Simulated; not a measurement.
# C11O: single-point calculation

The run: single-point calculation of C11O (slab, 12 atoms in the cell). Method and program: DFT PBE+D3(BJ), scalar-relativistic, plane waves, PAW, PAW set soft_1, no spin polarisation.

The structure derives from an entry of the Crystallography Open Database. Figures and captions count atoms from 1; the log counts them from 0 in places.

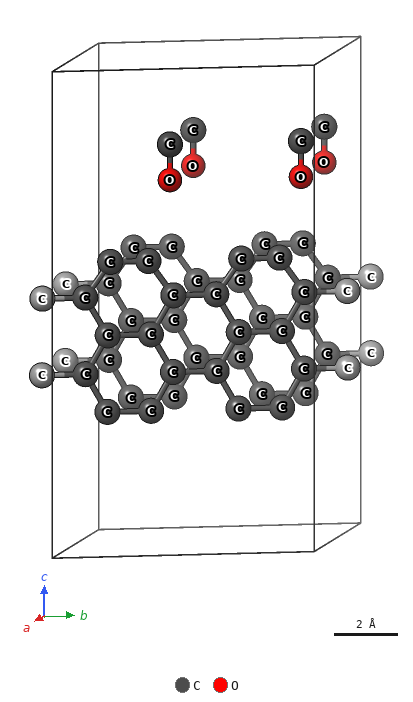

Fig. 1: The input geometry (ball-and-stick view of the 2 × 2 repeat of the cell, with the vacuum cut short, seen slightly off an axis; neighbours outside the cell are drawn fainter). Near neighbours in the crystal (not all of them lie inside the picture): C has 2 C at 1.24 to 1.42 Å; C has 3 C at 1.39 to 1.44 Å; O has 1 C at 1.15 Å; C has 1 O at 1.15 Å.

The input:
```yaml
crystal:
  lattice:
    - [3.6473242347, 0.0, 0.0]
    - [-1.6658829406, 3.931015097, 0.0]
    - [0.0, 0.0, 23.5809581735]
  atoms:
    - { symbol: C, position: [0.500179934, 0.3333933113, 0.1696283913] }
    - { symbol: C, position: [0.499820066, 0.6666066887, 0.1696283913] }
    - { symbol: C, position: [0.500179934, 0.8333933113, 0.2218942371] }
    - { symbol: C, position: [0.499820066, 0.1666066887, 0.2218942371] }
    - { symbol: C, position: [0.5000212339, 0.3353169667, 0.2741412245] }
    - { symbol: C, position: [0.4999787661, 0.6646830333, 0.2741412245] }
    - { symbol: C, position: [0.5001286265, 0.8366480408, 0.3266192407] }
    - { symbol: C, position: [0.4998713735, 0.1633519592, 0.3266192407] }
    - { symbol: C, position: [0.4997623712, 0.3544335279, 0.3744953071] }
    - { symbol: C, position: [0.5002376288, 0.6455664721, 0.3744953071] }
    - { symbol: O, position: [0.7497623712, 0.8544335279, 0.4889944712] }
    - { symbol: C, position: [0.7497623712, 0.8544335279, 0.5377626337] }
basis:
  ecutwfc: 420
kpoints:
  mp_grid: { grid: [8, 7, 1] }
hamiltonian:
  xc: pbe
  pseudopotentials: { kind: paw, paw: { folder: soft_1 } }
  dispersion: d3bj
scf:
  occupations: { method: gaussian, width: 0.05 }
output:
  forces: true
  eigenvalues: true
  write_density: true
  write_potential: true
  elf: true
  volumetric_format: npy
efield:
  axis: 3
  dipole_correction: true
  ramp_width: 0.04
```

Run as:
```bash
dft run input.yaml --threads 1 --pin off --max-ram 3072MiB --backend cpu --events-out ev --progress --plain --runs-dir out
```

The program's output:
```
Engine: dft, aarch64-unknown-linux-gnu
Pseudopotentials: kind: paw
Pseudopotential: C, paw, valence charge 4, recommended cutoff 420 eV (normal), [file]
Pseudopotential: O, paw, valence charge 6, recommended cutoff 420 eV (normal), [file]
Functional definition: PBE
  parameter kappa = 0.804
  parameter beta = 0.06672455060314922
  exchange = pbe_x(kappa = kappa, mu = beta*pi^2/3)
  correlation = pbe_c(beta = beta)
Crystal: 12 atoms, lattice volume = 338.096 Å³
Basis set: ecut = 420 eV, 6591 PW (Γ), exchange–correlation on 50×60×320 points (8 copies of the dense FFT grid, shifted against one another)
Bands: 37, of which v1, the nominal top of the filled ones, is band 25 counted from 1 (24 counted from 0)
Symmetry: 1 space group operations
Space group: P1 (ITA 1), of the structure as read, at distance tolerance 7.0e-5 Å
k-points: 29 of 56 (time reversal used)
Non-local potential: C, projectors of the file, l = 0: 2, l = 1: 2, l = 2: 1
Non-local potential: O, projectors of the file, l = 0: 2, l = 1: 2, l = 2: 1
PAW form: soft (Blöchl's): semilocal exchange-correlation on the pseudo side does not see the compensation charge
PAW one-centre angular grid: C, 110 points (default); XC on 64 Gauss nodes
PAW one-centre angular grid: O, 110 points (default); XC on 64 Gauss nodes
Initial wavefunctions: pseudopotential atomic-orbital guess
Functional: x = pbe(κ = 0.804, μ = 0.2195149727645171), c = pbe(β = 0.06672455060314922)
SCF iter   1: F=—  HF=-3324.159876 eV  |F-HF|=—  |Δ(HF+E_count)|=         —  Δρ=7.46e-2  dr2=1.73e1  ethr=3.10e-3  p=-0.000 e·Å  D=-7.16e-7 V/Å  ΔV_dip=0.00 eV  dr2_dipole=3.43e-3  V_vac-E_F(+/−)=8.32/8.32 eV  ⟨swp⟩=6.8  Hψ=5279  notcnv=0  defer=31
efield: sawtooth ramp at fractional position 0.8337 (placed from the atoms, in the widest stretch of the axis that holds none; the zero of the levels goes with the place), width 0.0400; the density the first Hamiltonian is built on has a dipole p = -0.000 e·Å; the dipole correction subtracts the counter field D = -7.16e-7 V/Å, which shifts the + side's vacuum level by +0.00 eV against the − side's; the planar-averaged density in the ramp window peaks in size at 9.3e-7 e/Å³
preconditioner: auto → LDOS  [metal: Δε(μ)=0.022 eV  Ē_g=13.479 eV  σ=0.050 eV  W_gap=0.25  n_scr=48 (ndim 8)  ℏωp=14.0 eV  f_vac=0.530  D(μ)=2.87/eV (n_scr^D=8)  β→1.0]
SCF iter   2: F=—  HF=-3321.300318 eV  |F-HF|=—  |Δ(HF+E_count)|=    2.86e0  Δρ=6.98e-2  dr2=1.75e1  ethr=3.10e-3  p=0.362 e·Å  D=1.94e-1 V/Å  ΔV_dip=-4.57 eV  dr2_dipole=6.57e-1  V_vac-E_F(+/−)=2.42/6.99 eV  ⟨swp⟩=4.7  Hψ=3370  notcnv=0  defer=142
SCF iter   3: F=—  HF=-3320.587776 eV  |F-HF|=—  |Δ(HF+E_count)|=   7.13e-1  Δρ=5.84e-2  dr2=1.27e1  ethr=3.10e-3  p=-0.186 e·Å  D=-9.94e-2 V/Å  ΔV_dip=2.34 eV  dr2_dipole=3.05e-1  V_vac-E_F(+/−)=9.36/7.01 eV  ⟨swp⟩=4.1  Hψ=3245  notcnv=0  defer=171
SCF iter   4: F=—  HF=-3318.059157 eV  |F-HF|=—  |Δ(HF+E_count)|=    2.53e0  Δρ=2.43e-2  dr2=2.50e0  ethr=3.10e-3  p=-0.053 e·Å  D=-2.83e-2 V/Å  ΔV_dip=0.67 eV  dr2_dipole=4.60e-2  V_vac-E_F(+/−)=7.61/6.94 eV  ⟨swp⟩=3.3  Hψ=2286  notcnv=0  defer=142
SCF iter   5: F=—  HF=-3317.534163 eV  |F-HF|=—  |Δ(HF+E_count)|=   5.25e-1  Δρ=3.40e-3  dr2=4.84e-2  ethr=3.10e-3  p=0.065 e·Å  D=3.49e-2 V/Å  ΔV_dip=-0.82 eV  dr2_dipole=3.65e-4  V_vac-E_F(+/−)=5.92/6.74 eV  ⟨swp⟩=2.1  Hψ=2204  notcnv=0  defer=139
SCF iter   6: F=—  HF=-3317.526942 eV  |F-HF|=—  |Δ(HF+E_count)|=   7.22e-3  Δρ=1.30e-3  dr2=1.07e-2  ethr=9.67e-5  p=0.077 e·Å  D=4.10e-2 V/Å  ΔV_dip=-0.97 eV  dr2_dipole=1.57e-3  V_vac-E_F(+/−)=5.67/6.63 eV  ⟨swp⟩=2.0  Hψ=2214  notcnv=0  defer=151
SCF iter   7: F=—  HF=-3317.525183 eV  |F-HF|=—  |Δ(HF+E_count)|=   1.76e-3  Δρ=5.61e-4  dr2=2.45e-3  ethr=2.15e-5  p=0.070 e·Å  D=3.72e-2 V/Å  ΔV_dip=-0.88 eV  dr2_dipole=6.68e-4  V_vac-E_F(+/−)=5.71/6.59 eV  ⟨swp⟩=2.0  Hψ=1394  notcnv=0  defer=151
SCF iter   8: F=—  HF=-3317.524861 eV  |F-HF|=—  |Δ(HF+E_count)|=   3.22e-4  Δρ=2.21e-4  dr2=5.83e-4  ethr=4.90e-6  p=0.065 e·Å  D=3.46e-2 V/Å  ΔV_dip=-0.82 eV  dr2_dipole=1.07e-4  V_vac-E_F(+/−)=5.75/6.56 eV  ⟨swp⟩=2.2  Hψ=1578  notcnv=0  defer=151
SCF iter   9: F=—  HF=-3317.524813 eV  |F-HF|=—  |Δ(HF+E_count)|=   4.80e-5  Δρ=7.28e-5  dr2=1.08e-4  ethr=1.17e-6  p=0.064 e·Å  D=3.43e-2 V/Å  ΔV_dip=-0.81 eV  dr2_dipole=4.30e-5  V_vac-E_F(+/−)=5.74/6.55 eV  ⟨swp⟩=2.0  Hψ=995  notcnv=0  defer=151
SCF iter  10: F=—  HF=-3317.524812 eV  |F-HF|=—  |Δ(HF+E_count)|=   1.17e-6  Δρ=2.92e-5  dr2=8.18e-6  ethr=2.16e-7  p=0.062 e·Å  D=3.34e-2 V/Å  ΔV_dip=-0.79 eV  dr2_dipole=8.23e-7  V_vac-E_F(+/−)=5.76/6.55 eV  ⟨swp⟩=2.4  Hψ=1206  notcnv=0  defer=151
SCF iter  11: F=—  HF=-3317.524964 eV  |F-HF|=—  |Δ(HF+E_count)|=   1.52e-4  Δρ=1.08e-5  dr2=5.11e-7  ethr=1.64e-8  p=0.063 e·Å  D=3.35e-2 V/Å  ΔV_dip=-0.79 eV  dr2_dipole=5.90e-9  V_vac-E_F(+/−)=5.76/6.54 eV  ⟨swp⟩=2.0  Hψ=1322  notcnv=0  defer=151
SCF iter  12: F=-3317.524964 eV  HF=-3317.524964 eV  |F-HF|=2.13e-10  |Δ(HF+E_count)|=   2.25e-7  Δρ=3.83e-6  dr2=9.90e-8  ethr=2.00e-10  p=0.063 e·Å  D=3.35e-2 V/Å  ΔV_dip=-0.79 eV  dr2_dipole=7.12e-9  V_vac-E_F(+/−)=5.76/6.55 eV  ⟨swp⟩=25.2  Hψ=10670  notcnv=0
SCF 1 converged in 12 iterations: F = -3317.524964 eV  dr2 = 9.90e-8
  greatest PAW one-centre occupation: 0.893 electrons in one spin orbital (limit 2), on the O atom at site 10 (counted from 0), in its partial waves of l = 0
```

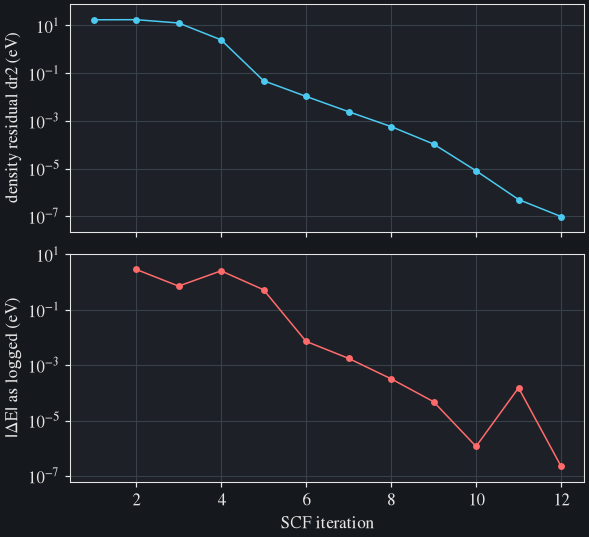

Fig. 2: Convergence of the self-consistent field: density residual dr2 and size of the energy change against the SCF iteration. The residual falls almost steadily, with no more than small rises.

```
WARN: The output density's exchange-correlation potential varies sharply where the density is thin. Do not read a vacuum level from v_tot or v_xc, or from such a field of the output density. On a cell that repeats whose density bears no net charge and no dipole along the vacuum's axis use v_es (v_loc + v_h of the components); under efield.dipole_correction with no amplitude use v_es + v_field, which holds any external_charges[].barrier, or the levels of the report's work_function block, which leave it out; under a non-zero efield.amplitude the vacuum is tilted and has no level; on a cell that repeats and bears such a dipole with no correction it is tilted too, and efield.dipole_correction with no amplitude gives each side of its ramp a level where efield: is served; in a cell that repeats whose density bears a net charge (total_charge, or a fill off its count) it is curved and has none; of a slab under crystal.periodic whose density bears no net charge use v_es, which has a level on each side, short of where the two are joined; of another it falls or rises all the way out and has none; of a slab beside external_charges read slab_vacuum_level instead, which it has where they leave it neutral. The grid or the basis barely resolves most such structure, and the values can differ between equally converged runs; as a rule a tighter scf.convergence.dr2_threshold does not remove it. Where the density itself ripples (under the LDA too) a higher basis.ecutwfc lessens it. The files hold the spikes' plane waves up to the density's cutoff. Files: v_tot_of_output_density and the like, and their columns of v_z.tsv (output.write_potential); v_xc_of_output_density and the like, and their columns of v_comp_z.tsv (output.write_potential_components). Measured: with its Gaussian average of σ = 0.25 Å subtracted twice, the exchange-correlation potential is over 0.1 eV at 160 of the grid points where the equally averaged density (valence and model cores) is under 1e-3 e/Å³, and 0.477 eV at the most among them, at an averaged density of 9.3e-4 e/Å³. The input density's (outcome.potential() and, of a run that writes arrays, v_tot and v_xc) is over 0.1 eV, so measured, at 218 points of its own thin density, 0.477 eV at the most. See output.write_potential in the manual, Limitations
SCF converged after 12 iterations
Free energy (F): -3317.524964 eV
Harris-Foulkes:  -3317.524964 eV  (|F-HF|=2.13e-10)
Internal energy: -3317.521755 eV  (E = F + TS)
E sigma→0 (E₀):  -3317.523359 eV
Entropy (-TS):   -0.003209 eV (-0.267 meV/atom)
Fermi energy:    -2.110597 eV
Dipole field:    D = 0.033396 V/Å  (p = 0.062399 e·Å, saw-weighted, corrected)
Work function:   Φ+ = 5.7564 eV   Φ− = 6.5440 eV
Levels:          The Fermi level and band energies are counted from a zero that moves with the ramp; work functions are not
--- Per-component energies (eV) ---
  E_band       = -524.606656
  E_kinetic    = 1111.087491
  E_local      = -25216.152011  (includes V_loc(G=0)·N_el)
  E_nonlocal   = 315.682596
  E_hartree    = 12050.410890
  E_xc         = -575.139512
  E_vxc        = -709.656371  (∫ρ·V_xc dr)
  E_paw        = -1262.156720  (= ΣΔE_a)
  E_vpaw       = -127.703179  (= ΣTr[D̂ρ^β])
  E_aug_tail   = 0.000938  (compensation charges beyond the density's cutoff)
  E_efield     = 0.001042  (sawtooth field / dipole correction)
  E_vefield    = 1.313714  (∫n·V_field dr)
  E_ewald      = 10260.043372
  E_disp       = -1.299841  (pairwise vdW)
  E_smearing   = -0.003209  (= −TS)
  E_closure    = -0.000000  (closes the sum)
  Σ components = -3317.524964   (vs F -3317.524964, Δ=0.00e0)
--- Forces (eV/Å), atoms counted from 1 ---
  atom   1  C     -2.63435534     6.15864388     1.17370398
  atom   2  C      2.63301697    -6.15892296     1.17385548
  atom   3  C     -0.16183057     0.38221555    -1.17419559
  atom   4  C      0.16260361    -0.37423494    -1.17517423
  atom   5  C      0.01178152    -0.01345789    -0.00310285
  atom   6  C      0.00236168    -0.00578084     0.00490021
  atom   7  C     -0.00725449     0.03419194     0.03288010
  atom   8  C     -0.02576953     0.01766309    -0.02323478
  atom   9  C      0.00119095    -0.00762473     0.02953954
  atom  10  C     -0.01791528    -0.12686975    -0.19509577
  atom  11  O      0.04240393     0.10403689     1.66028859
  atom  12  C     -0.00624923    -0.00980764    -1.50406840
  max |Σ_I F_I| component: 2.96e-4 eV/Å
--- Band table (eV; the first three rows and the last of 29) ---
  k-point 0: bands = ["-25.9963", "-20.8323", "-18.9830", "-16.2740", "-15.4154", "-14.8165", "-13.9273", "-13.6844", "-11.2203", "-10.8018", "-10.7771", "-10.6186", "-8.5562", "-8.4214", "-8.3818", "-7.7032", "-7.2309", "-6.9047", "-6.2831", "-5.9394", "-4.1037", "-3.5728", "-3.4881", "-3.4407", "-1.4880", "-1.4289", "-0.8499", "-0.3593", "0.1063", "1.1916", "1.5450", "1.7681", "3.3269", "3.3846", "3.5329", "4.0076", "4.6450"]
  k-point 1: bands = ["-25.9949", "-20.7081", "-18.8665", "-16.6149", "-16.1018", "-14.9671", "-13.5735", "-12.8688", "-11.7159", "-11.1733", "-10.4287", "-9.8114", "-8.6952", "-8.5769", "-8.3863", "-7.6163", "-7.2212", "-6.8573", "-6.2457", "-5.8642", "-4.2106", "-4.1826", "-3.5173", "-3.4389", "-2.5337", "-1.0691", "-0.2495", "-0.1388", "0.4274", "1.0016", "1.5320", "1.6975", "3.5493", "3.6118", "3.7768", "4.2007", "4.8484"]
  k-point 2: bands = ["-25.9918", "-20.3385", "-18.5344", "-17.7841", "-16.2527", "-15.6757", "-12.8230", "-12.5045", "-11.6089", "-11.1445", "-9.6634", "-9.4165", "-8.8271", "-8.6730", "-8.3955", "-7.4440", "-7.3466", "-6.9086", "-6.1548", "-5.6416", "-5.2354", "-4.3270", "-3.8654", "-3.3768", "-3.1592", "-1.6246", "-0.7584", "0.6346", "1.0459", "1.4508", "1.5087", "2.0938", "4.1126", "4.2226", "4.4506", "4.5387", "4.7795"]
  k-point 28: bands = ["-25.9664", "-19.5796", "-18.7778", "-17.7914", "-16.9803", "-15.4063", "-13.2503", "-12.1282", "-11.0690", "-10.2399", "-9.9379", "-8.8891", "-8.8547", "-8.5875", "-8.4899", "-8.0571", "-7.9652", "-7.2119", "-6.7906", "-6.1965", "-5.8072", "-5.1904", "-4.2264", "-4.1364", "-2.9666", "-2.0369", "-1.0998", "0.3321", "0.6352", "1.0290", "1.6470", "3.2578", "4.0625", "5.6700", "5.7913", "6.2395", "6.5707"]
```

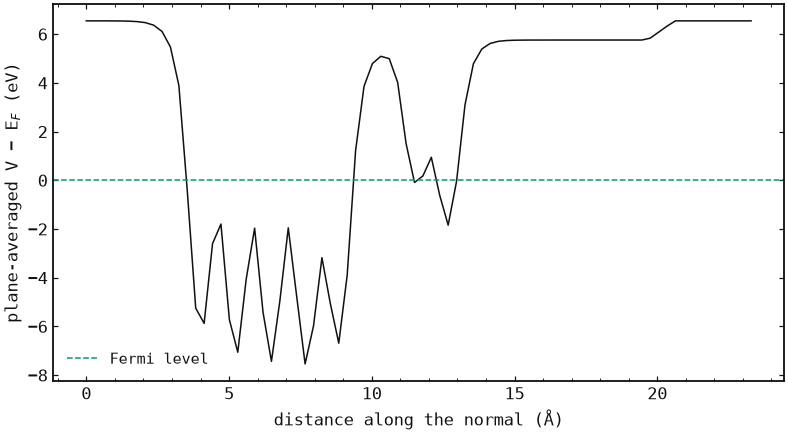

Fig. 3: Plane average of the electrostatic potential energy of an electron across the cell, from the Fermi level. The vacuum level lies 5.76 eV above the Fermi level on the upper side and 6.54 eV on the lower.

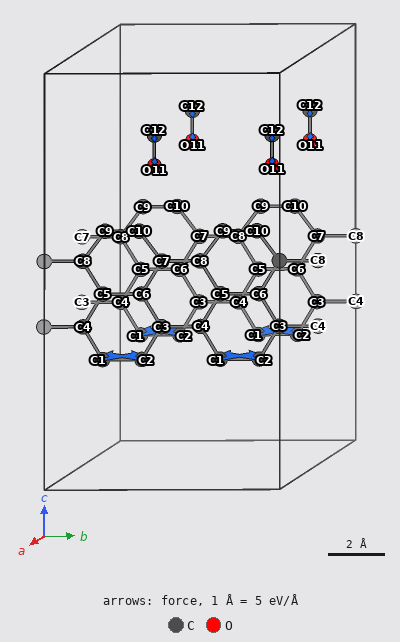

Fig. 4: Forces on the atoms as blue arrows (ball-and-stick view of the 2 × 2 repeat of the cell, with the vacuum cut short, seen slightly off an axis; neighbours outside the cell are drawn fainter; atoms are numbered from 1 in the order of the input); the smallest are left out. The largest act on C1, C2 (6.80 eV/Å). The geometry is not a stationary point of this energy.

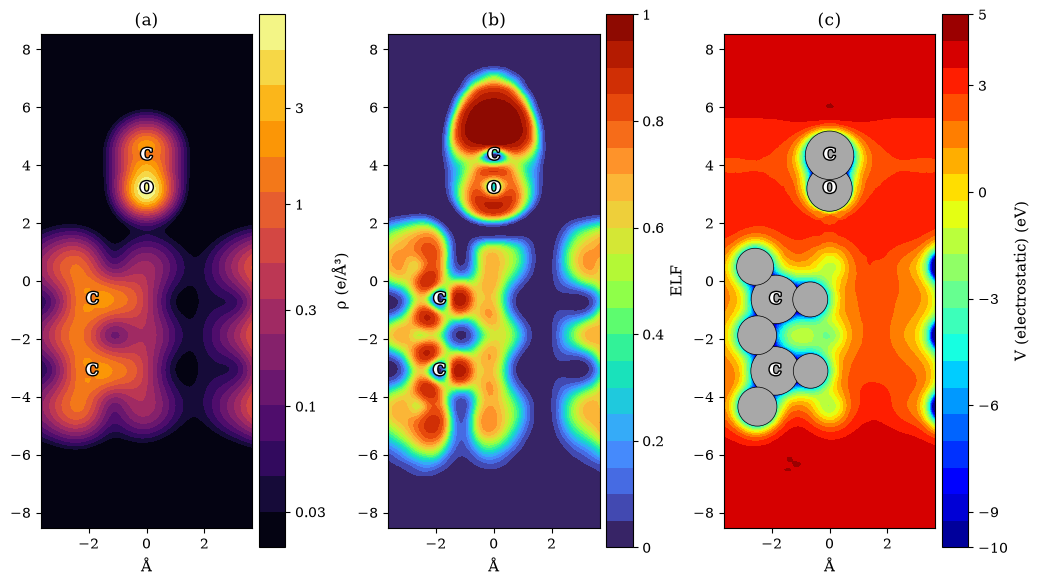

Fig. 5: (a) valence electron density; (b) ELF; (c) electrostatic potential energy of an electron on the (110) plane of the calculation cell, a cut from vacuum to vacuum. Grey discs, where drawn, cover atomic cores. C–O (1.15 Å): ρ at the midpoint is about 4 e/Å³; the ELF peaks at about 0.85 between the atoms (inside overlapping PAW spheres, so only a guide); a double or triple bond. The density dies away to nearly zero in the vacuum. Core electrons are frozen (PAW), so the fields are smoothed inside the atomic spheres.

Results in brief:

```tsv
quantity	value
outcome	converged
electrons treated	50
free energy	−3317.5250 eV
work function, top face	5.76 eV
work function, bottom face	6.54 eV
Fermi energy	−2.111 eV
gap on the k-point mesh	none (metallic)
work function (upper face)	5.76 eV
largest force (length of the vector)	6.800 eV/Å
hardware	1 thread of Arm Neoverse V1, 24 GiB of memory available, shared host
wall time	58 s
peak memory	0.57 GiB
```

Notes:

The program warns: the exchange-correlation potential is rough where the density is thin.
